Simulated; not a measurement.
# Ca₂AlFeO₅: which moments are parallel?

Ca₂AlFeO₅, orthorhombic, space group Ima2 (No. 46). Collinear spins, PBEsol+U. Red arrows stand for moments up, blue ones for moments down; the arrows' direction in space is only a way to draw them. Other atoms are drawn small. Thin lines mark a cell that repeats in the calculation.

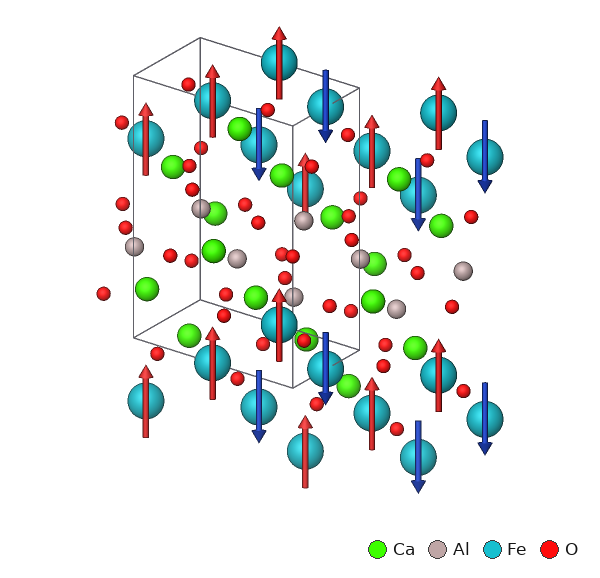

The Fe atoms carry 3.80 μB each, as the program attributes them to the atoms. Counted once each, as many moments point up as down, so the order is antiferromagnetic; the picture shows some atoms more than once. Seen from any one Fe atom, all four Fe at 3.93 Å are antiparallel; both Fe at 5.44 Å are parallel; both Fe at 5.69 Å are parallel. One run doesn't tell whether another order has a lower energy.

The run (SCF, PBEsol+U, spin-polarised, Ca2AlFeO5, 18 atoms, k-mesh 8×8×8, cutoff 420 eV) took 6.1 s on 1 × NVIDIA GB200 (shared by up to 2 runs) with 32 threads of Arm Neoverse V2, shared host.
